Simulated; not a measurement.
# Formation energy and levels of the substitutional impurity Pt_Ga in GaN (F-43m)

Wanted: the transition levels of a substitutional impurity in GaN (F-43m), from a cell of 54 host atoms with 1 Ga taken out and 1 Pt put in.

Calculated with an electronic-structure code; place-levels on r2SCAN runs: charge-transition levels and formation energies with image-charge correction and potential alignment at the atomic sites; PAW set soft_1.

### Step 1. The starting structure

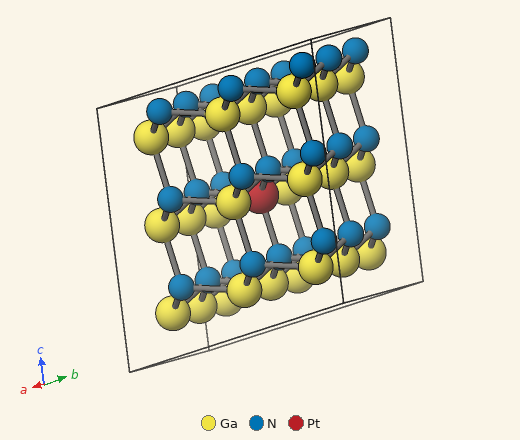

The starting structure, seen slightly off an axis (gallium yellow, nitrogen blue, platinum red).

The cell holds 54 atoms: 26 Ga, 27 N and 1 Pt. Cell: a = 9.542 Å, b = 9.542 Å, c = 9.542 Å, α = 60.0°, β = 60.0°, γ = 60.0°. It derives from GaN (space group F-43m). Nearest the centre at fractional (0.333, 0.667, 0.667): Pt35 at 0.00 Å, N30 at 1.95 Å, N18 at 1.95 Å, N34 at 1.95 Å, N36 at 1.95 Å, Ga33 at 3.18 Å, Ga17 at 3.18 Å, Ga29 at 3.18 Å.

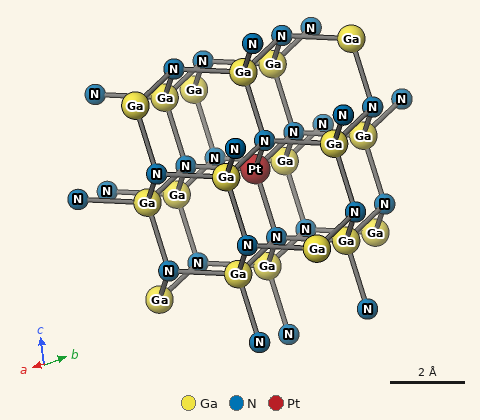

The atoms within 5 Å of the centre.

Structure file:

```xyz
54
Lattice="0.0000 6.7473 6.7473 6.7473 0.0000 6.7473 6.7473 6.7473 0.0000" Properties=species:S:1:pos:R:3 pbc="T T T"
Ga    0.0000    0.0000    0.0000
N     1.1245    1.1245    1.1245
Ga    2.2491    2.2491    0.0000
N     3.3736    3.3736    1.1245
Ga    4.4982    4.4982    0.0000
N     5.6227    5.6227    1.1245
Ga    2.2491    0.0000    2.2491
N     3.3736    1.1245    3.3736
Ga    4.4982    2.2491    2.2491
N     5.6227    3.3736    3.3736
Ga    6.7473    4.4982    2.2491
N     7.8718    5.6227    3.3736
Ga    4.4982    0.0000    4.4982
N     5.6227    1.1245    5.6227
Ga    6.7473    2.2491    4.4982
N     7.8718    3.3736    5.6227
Ga    8.9964    4.4982    4.4982
N    10.1209    5.6227    5.6227
Ga    0.0000    2.2491    2.2491
N     1.1245    3.3736    3.3736
Ga    2.2491    4.4982    2.2491
N     3.3736    5.6227    3.3736
Ga    4.4982    6.7473    2.2491
N     5.6227    7.8718    3.3736
Ga    2.2491    2.2491    4.4982
N     3.3736    3.3736    5.6227
Ga    4.4982    4.4982    4.4982
N     5.6227    5.6227    5.6227
Ga    6.7473    6.7473    4.4982
N     7.8718    7.8718    5.6227
Ga    4.4982    2.2491    6.7473
N     5.6227    3.3736    7.8718
Ga    6.7473    4.4982    6.7473
N     7.8718    5.6227    7.8718
Pt    8.9964    6.7473    6.7473
N    10.1209    7.8718    7.8718
Ga    0.0000    4.4982    4.4982
N     1.1245    5.6227    5.6227
Ga    2.2491    6.7473    4.4982
N     3.3736    7.8718    5.6227
Ga    4.4982    8.9964    4.4982
N     5.6227   10.1209    5.6227
Ga    2.2491    4.4982    6.7473
N     3.3736    5.6227    7.8718
Ga    4.4982    6.7473    6.7473
N     5.6227    7.8718    7.8718
Ga    6.7473    8.9964    6.7473
N     7.8718   10.1209    7.8718
Ga    4.4982    4.4982    8.9964
N     5.6227    5.6227   10.1209
Ga    6.7473    6.7473    8.9964
N     7.8718    7.8718   10.1209
Ga    8.9964    8.9964    8.9964
N    10.1209   10.1209   10.1209
```

The host's dielectric constants go in as inputs: 6.00 for the electrons alone, 10.56 with the ions, computed on the host (DFPT, PBEsol, on the r2SCAN cell), and a cell off the functional's own equilibrium shifts the ionic part.

The cell's shortest repeat is 9.5 Å.

### Step 2. Charge states

Levels follow from differences of total energies between charge states, each relaxed by itself.

Random displacements of about 0.05 Å break the site symmetry at the start, so that the relaxation can reach a distorted minimum if there is one. Forces are taken on a 2×2×2 shifted mesh. The cell holds 1 electron more than the neutral one, with a uniform background that keeps it neutral on the whole.

The sampling was tested on the host first: at the k-points planned (1x1x1 shifted 0.25 0.25 0.25) its energy lies 0.067 eV an atom from the dense-mesh value, so the final energies take a denser sampling.

One state's input; the others differ in charge, spin, start and seed, and in occupations where the table says so.

The input, qm1.relax/input.yaml:

```yaml
crystal:
  lattice:
    - [0.0, 2.24909694, 2.24909694]
    - [2.24909694, 0.0, 2.24909694]
    - [2.24909694, 2.24909694, 0.0]
  atoms:
    - { symbol: Ga, position: [0.0, 0.0, 0.0] }
    - { symbol: "N", position: [0.25, 0.25, 0.25] }
  supercell: [3, 3, 3]
  defects: [{ substitution: { at: 34, symbol: Pt } }]
total_charge: -1
basis:
  ecutwfc: 500
  xc_grid: 2
hamiltonian:
  xc: r2scan
  pseudopotentials: { kind: paw, paw: { folder: soft_1 } }
kpoints:
  mp_grid: { grid: [2, 2, 2], shift: [0.5, 0.5, 0.5] }
scf:
  occupations: { method: fixed }
  max_iter: 60
output:
  forces: true
  charged_corrections: { epsilon: 6.0, static_epsilon: 10.56 }
relax:
  f_tol: 0.02
  max_steps: 80
  random_displacement: { amplitude: 0.05, seed: 152 }
checkpoint:
  write: "../qm1.relax.run"
  compress: false
  write_wavefunctions: true
  write_every: 100000
```

Launch:

```bash
dft run input.yaml --threads 4 --pin off --max-ram 15073MiB --backend cpu --events-out ev --progress --plain --runs-dir out
```

The run of this state that the levels use, under r2SCAN:

The input, qm1.point/input.yaml:

```yaml
crystal:
  checkpoint: "../qm1.relax.run"
  host: checkpoint
total_charge: -1
basis:
  ecutwfc: 500
  xc_grid: 2
hamiltonian:
  xc: r2scan
  pseudopotentials: { kind: paw, paw: { folder: soft_1 } }
kpoints:
  mp_grid: { grid: [2, 2, 2], shift: [0.5, 0.5, 0.5] }
scf:
  occupations: { method: fixed }
  max_iter: 60
output:
  forces: true
  eigenvalues: true
  charged_corrections:
    epsilon: 6.0
    static_epsilon: 10.56
    defect_position: [0.333333, 0.666667, 0.666667]
  eigenstates: { localisation: true }
  populations: true
  band_densities: [{ bands: [v1, v1] }, { bands: [c1, c1] }]
  write_density: true
  write_potential: true
  volumetric_format: npy
checkpoint:
  read: "../qm1.relax.run"
  write: "../qm1.point.run"
  compress: false
  write_wavefunctions: false
  write_every: 100000
```

Relaxations under r2SCAN at a 2×2×2 shifted mesh; times on 4 threads of Intel Xeon Platinum 8259CL at 2.50GHz (Skylake/Cascade Lake), shared host:

```
charge  moment (μB)  occupations    outcome  steps  largest displacement against the far atoms (Å)     time
    −1            0        fixed  converged     10                                            0.49  6.9 min
     0            1        fixed  converged      8                                            0.16   15 min
    +1            0        fixed  converged      8                                            0.11  6.9 min
    +1            2        fixed  converged     13                                            0.11   31 min
    −1            2        fixed  converged     12                                            0.38   28 min
```

Single points under r2SCAN at a 2×2×2 shifted mesh; times on 4 threads of Intel Xeon Platinum 8259CL at 2.50GHz (Skylake/Cascade Lake), shared host:

```
charge  moment (μB)  occupations    outcome     time
    −1            0        fixed  converged     56 s
     0            1        fixed  converged  2.3 min
    +1            0        fixed  converged     63 s
    +1            2        fixed  converged  2.3 min
    −1            2        fixed  converged    2 min
```

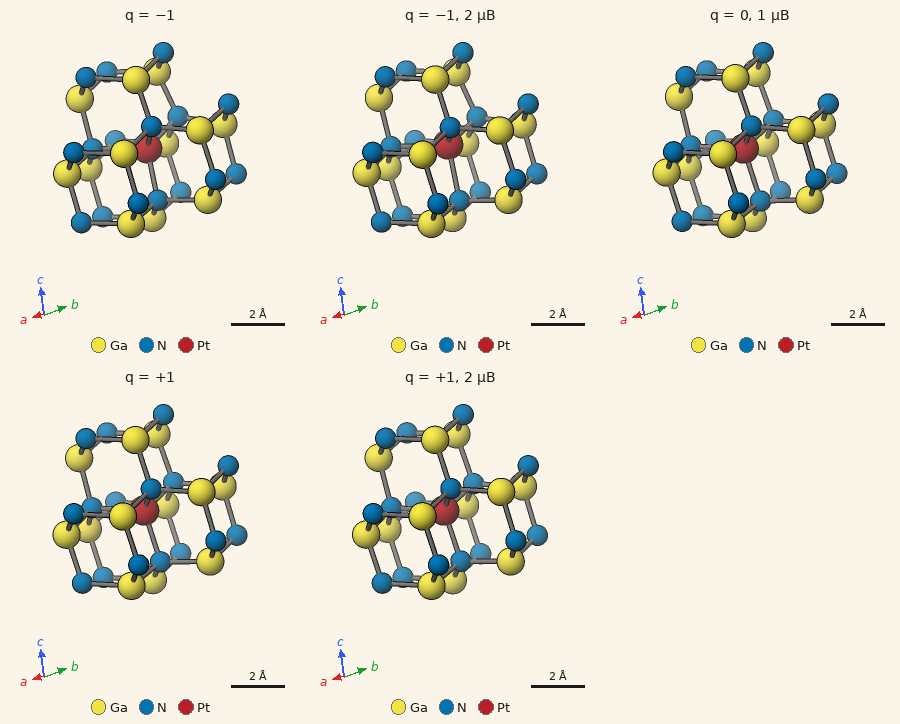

The structures near the centre after relaxation with r2SCAN, by charge.

Distances (Å) from Pt35 to the nearest atoms after relaxation with r2SCAN:

```
charge  moment (μB)      1.      2.      3.      4.       5.       6.
    −1            0  N 1.98  N 2.07  N 2.07  N 2.52  Ga 2.69  Ga 2.94
    −1            2  N 2.03  N 2.18  N 2.18  N 2.18  Ga 2.98  Ga 2.99
     0            1  N 2.07  N 2.09  N 2.09  N 2.13  Ga 3.14  Ga 3.16
    +1            0  N 2.04  N 2.04  N 2.05  N 2.05  Ga 3.19  Ga 3.19
    +1            2  N 2.02  N 2.02  N 2.06  N 2.09  Ga 3.18  Ga 3.19
```

### Step 3. place-levels, r2SCAN

A charged cell interacts with its images and the background, and its potential has another zero than the host's. place-levels removes the first by a point-charge model, screened by the static dielectric constant since the ions have relaxed around the charge, and the second by comparing potentials at atoms far from the defect.

The host is a run of the defect-free crystal in the same cutoffs, grids and k-points, so that basis and sampling errors cancel in part in the differences. The host is run in a cell of 2 atoms on a matching mesh. Its band edges are searched through the zone by a band path, so the gap is smaller than, or equal to, that on the mesh. Chemical potentials are energies per atom of Ga (alpha-Ga (Cmce)) and Pt (fcc), run with the same functional and cutoff.

The input, levels.point.yaml:

```yaml
host:
  run: host.point.run
states: [qm1.point.run, q0_M1.point.run, qp1.point.run, qp1_M2.point.run, qm1_M2.point.run]
geometry_from:
  qm1.point.run: qm1.relax.run
  q0_M1.point.run: q0_M1.relax.run
  qp1.point.run: qp1.relax.run
  qp1_M2.point.run: qp1_M2.relax.run
  qm1_M2.point.run: qm1_M2.relax.run
  host.point.run: host.relax.run
chemical_potentials:
  Ga:
    energy: -3790.270342
    dataset: <sha256 of the dataset>
  Pt:
    energy: -12538.255568
    dataset: "<sha256 of the dataset>"
epsilon: 6.0
static_epsilon: 10.56
vertical:
  - { from: qm1.point.run, to: qm1.point_neutral.run }
  - { from: qp1.point.run, to: qp1.point_neutral.run }
  - { from: qp1_M2.point.run, to: qp1_M2.point_neutral.run }
  - { from: qm1_M2.point.run, to: qm1_M2.point_neutral.run }
```

Launch:

```bash
dft place-levels levels.point.yaml -- --threads 4 --pin off --max-ram 15073MiB
```

Numbers of over 12 decimals in the logs are rounded to 6 here.

Log:

```text
[... repeated set-up lines and file paths are left out, and long positions are rounded to six places ...]
(+1/0) 0.871 eV above the valence edge, 1.298 eV under the conduction edge
(0/-1) 1.747 eV above the valence edge, 0.422 eV under the conduction edge
formation energy of charge +1: +4.924 eV with the Fermi level at the valence edge
formation energy of charge 0: +5.795 eV with the Fermi level at the valence edge
formation energy of charge -1: +7.541 eV with the Fermi level at the valence edge
vertical -1 to 0: no energy, since no alignment is typed
  the change from vertical[0].from (qm1.point.run) to vertical[0].to (qm1.point_neutral.run): by its potential at epsilon 6 it stands at 0.333 0.715 0.715, with an rms radius of about 1.3 Å (1.1 0.5 0.5 Å across the planes of the cell's vectors); [...]
vertical +1 to 0: no energy, since no alignment is typed
  the change from vertical[1].from (qp1.point.run) to vertical[1].to (qp1.point_neutral.run): by its potential at epsilon 6 it stands at 0.376 0.710 0.718, with an rms radius of about 1.8 Å (1.0 1.0 1.0 Å across the planes of the cell's vectors); [...]
vertical +1 to 0: no energy, since no alignment is typed
  the change from vertical[2].from (qp1_M2.point.run) to vertical[2].to (qp1_M2.point_neutral.run): by its potential at epsilon 6 it stands at 0.383 0.707 0.705, with an rms radius of about 1.8 Å (1.2 0.8 1.1 Å across the planes of the cell's vectors); [...]
vertical -1 to 0: no energy, since no alignment is typed
  the change from vertical[3].from (qm1_M2.point.run) to vertical[3].to (qm1_M2.point_neutral.run): by its potential at epsilon 6 it stands at 0.349 0.704 0.715, with an rms radius of about 1.7 Å (1.3 0.9 0.8 Å across the planes of the cell's vectors); [...]
  edges by r2scan, gap 2.168 eV; the host is sampled to repeats of 19.08 Å
  the defect's cells are sampled to repeats of 19.08 Å, like sampling
  charge +1: -121514.6695 eV with its correction of +0.477 eV, at epsilon 10.56, aligned at sites: +0.2452 eV, mean over 19 atomic sites at or beyond 4.77 Å from the defect at [0.3333, 0.6667, 0.6667], with +0.000000 for the charge's moments and without [...]
  charge 0: +0.000 eV for its dipole among its images, +0.000 omitted
  charge -1: -121493.1529 eV with its correction of -0.076 eV, at epsilon 10.56, aligned at sites: +0.3080 eV, mean over 19 atomic sites at or beyond 4.77 Å from the defect at [0.3333, 0.6667, 0.6667], with +0.000000 for the charge's moments and without [...]
  charge +1: states[2] (qp1.point.run) stands 0.183 eV higher, with a moment of 0.00 μB against 2.00
  charge -1: states[0] (qm1.point.run) stands 0.248 eV higher, with a moment of 0.00 μB against 2.00
  of states[3] (qp1_M2.point.run): its alignment with the host at atomic sites is doubtful: the mean over the far sites moves by -0.0936 eV from their farther parts to their nearer, more than 0.05 eV. [...]
  of states[1] (q0_M1.point.run): its alignment with the host at atomic sites is doubtful: the mean over the far sites moves by +0.0557 eV from their farther parts to their nearer, more than 0.05 eV. [...]
  of states[4] (qm1_M2.point.run): its alignment with the host at atomic sites is doubtful: the mean over the far sites moves by +0.1896 eV from their farther parts to their nearer, more than 0.05 eV. [...]
  of states[2] (qp1.point.run): its alignment with the host at atomic sites is doubtful: the mean over the far sites moves by -0.1158 eV from their farther parts to their nearer, more than 0.05 eV. [...]
  of states[0] (qm1.point.run): its alignment with the host at atomic sites is doubtful: the mean over the far sites moves by +0.1622 eV from their farther parts to their nearer, more than 0.05 eV. [...]
  of vertical[0].to (qm1.point_neutral.run): stability_check_not_made
  of vertical[1].to (qp1.point_neutral.run): stability_check_not_made
  of vertical[2].from (qp1_M2.point.run): stability_check_not_made
  of vertical[2].to (qp1_M2.point_neutral.run): it set out from the moments of a save, which an earlier run chose (saved_moments_taken); stability_check_not_made
  of vertical[3].from (qm1_M2.point.run): stability_check_not_made
  of vertical[3].to (qm1_M2.point_neutral.run): it set out from the moments of a save, which an earlier run chose (saved_moments_taken); seeded_moment_not_kept; stability_check_not_made
```

It took 0.88 s on 4 threads of Intel Xeon Platinum 8259CL at 2.50GHz (Skylake/Cascade Lake), shared host.

Levels between the charges placed, in eV above the valence top:

```
        gap (eV)  (+1/0)  (0/−1)
r2SCAN      2.17    0.87    1.75
```

Corrections by state:

```
charge  moment (μB)  image terms and alignment (eV)  band filling (eV)  ε used  over the lowest of its charge, as the program ranks them, band filling apart (eV)
    +1          2.0                           0.477                  -   10.56                                                                              0.000
     0          1.0                           0.000                  -       -                                                                              0.000
    −1          2.0                          -0.076                  -   10.56                                                                              0.000
    +1          0.0                           0.465                  -   10.56                                                                              0.183
    −1          0.0                          -0.074                  -   10.56                                                                              0.248
```

The charged structures listed were also run neutral, and place-levels reads from each pair, by the potential or the spins, how wide the charge is by which they differ; that can be the carrier of either run.

```
charge  rms radius (Å)  spread where it is widest against the cell (Å)  wide from (Å)  reading
    +1             1.8                                            1.16           1.35   narrow
    −1             1.7                                            1.26           1.35   narrow
```

The neutral runs of these pairs need not share the spin of the lowest neutral state, and very wide values only mean spread over the cell.

From the program's caveats on the states, each cut to its opening words:

- charge +1 (2 μB): its alignment with the host at atomic sites is doubtful: the mean over the far sites moves by -0.0936 eV from their farther parts to their nearer, more than [...]
- charge +1 (2 μB), 0 (1 μB), −1 (2 μB): flagged: stability check not made
- charge 0 (1 μB): its alignment with the host at atomic sites is doubtful: the mean over the far sites moves by +0.0557 eV from their farther parts to their nearer, more than [...]
- charge −1 (2 μB): its alignment with the host at atomic sites is doubtful: the mean over the far sites moves by +0.1896 eV from their farther parts to their nearer, more than [...]
- charge +1: its alignment with the host at atomic sites is doubtful: the mean over the far sites moves by -0.1158 eV from their farther parts to their nearer, more than [...]
- charge −1: its alignment with the host at atomic sites is doubtful: the mean over the far sites moves by +0.1622 eV from their farther parts to their nearer, more than [...]

Chemical potentials of the elements' reference phases, run alike. Formation energy by charge state (elemental references; gap 2.17 eV):

```
charge  at valence top (eV)  at conduction bottom (eV)  correction included (eV)
    +1                 4.92                       7.09                      0.48
     0                 5.79                       5.79                      0.00
    −1                 7.54                       5.37                     -0.08
```

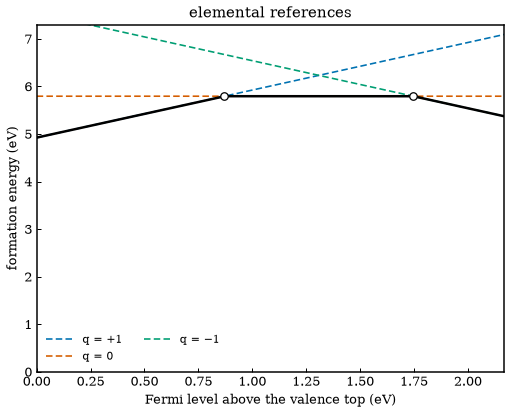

Formation energy against Fermi level; the thick line follows the lowest charge state and circles mark the transition levels.

The charge transition levels (eV, zero at the valence-band top of the host):

```
       conduction bottom  valence top
Pt_Ga               2.17         0.00
```

```
        level  energy (eV)
Pt_Ga  (+1/0)         0.87
Pt_Ga  (0/−1)         1.75
```

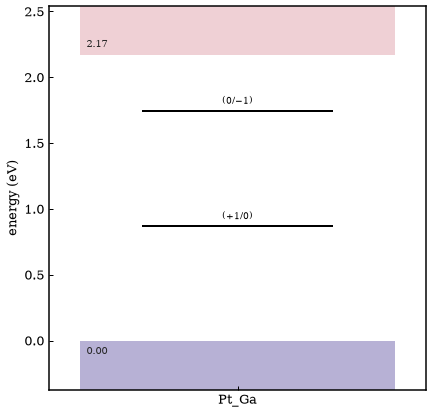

Charge transition levels. Shaded: valence and conduction bands.

### Step 4. Results

```yaml
gap_of_the_host: 2.17 eV (r2SCAN)
level_plus_1_over_0: 0.87 eV above the valence top
level_0_minus_1: 1.75 eV above the valence top
lowest_of_the_charges_placed_just_above_the_valence_top_0p02_ev: +1
lowest_of_the_charges_placed_just_below_the_conduction_bottom_0p02_ev: −1
lowest_formation_energy_at_mid_gap_of_the_charges_run_elemental_references: 5.79 eV
```

What this shows: Of the charges placed (−1, 0 and +1), the lowest changes at 0.87 eV (+1/0) and 1.75 eV (0/−1) above the valence top, in a gap of 2.17 eV. Charges above +1 and below −1 were not placed, so these runs say nothing of levels that involve them. States placed: +1 at 2 μB and 0 μB; 0 at 1 μB; −1 at 2 μB and 0 μB. Other spin states or structures, where not listed, weren't placed. Pt is taken at its element; compounds, which aren't counted here, bound the chemical potentials and would shift these formation energies. The program doubts the alignment of potentials for at least one state, a sign that the cell is small. Keep in mind: r2SCAN makes the gap too small and tends to spread out bound carriers; where a gas molecule sets a chemical potential or the host's formation energy, its binding is uncorrected; spin–orbit coupling, which can matter with heavy atoms, is left out.

[Logs are printed without paths, hosts, clocks, repeated set-up lines and the standing remarks that a program may print on its own settings, such as how far it seeks lower states.]

[Hosts, paths, dates, database ids (printed as entryN), source tags and the programs' standing remarks are cut or masked in the printed files.]

[Where a table of states has a column of steps, it counts the stored structures, which are thinned; the runs took as many ionic steps or more.]

[A defect's name tells the site on which it was built; relaxed atoms can leave that site.]

[For some hosts the program warned that the k-mesh of the response run may be too coarse for force constants and the static dielectric constant; such warnings are not shown here.]
